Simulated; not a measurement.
# Cu 3d states at the surface of Cu

A free-standing slab of Cu with (111) faces, 9 atomic layers thick. A PBEsol calculation by the program (a plane-wave cutoff of 420 eV and 18 × 18 × 1 k-points). Curves are smoothed (Gaussian, σ = 0.15 eV).

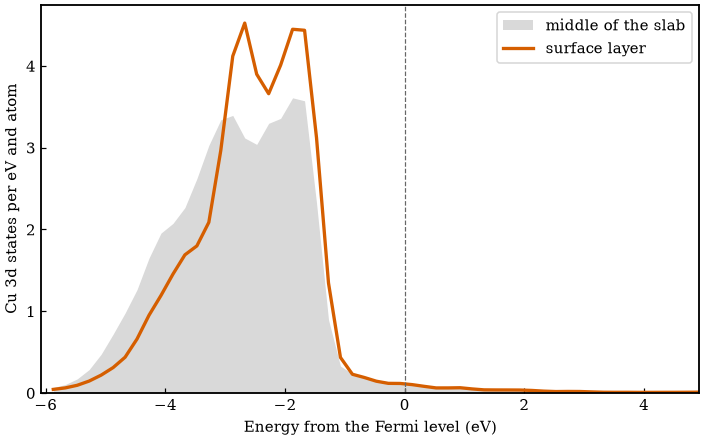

In the range drawn the filled Cu 3d states of a surface atom lie at −2.57 eV on average, those of an atom in the middle of the slab at −2.84 eV. At the Fermi level the two are alike to within a tenth.

So thin a slab has no true bulk in its middle.

The run (SCF, states at listed k-points, fields at the nuclei and DOS, PBEsol, Cu, 9 atoms, k-mesh 18×18×1, cutoff 420 eV) took 45 s on 4 threads of Arm Neoverse N1, shared host.
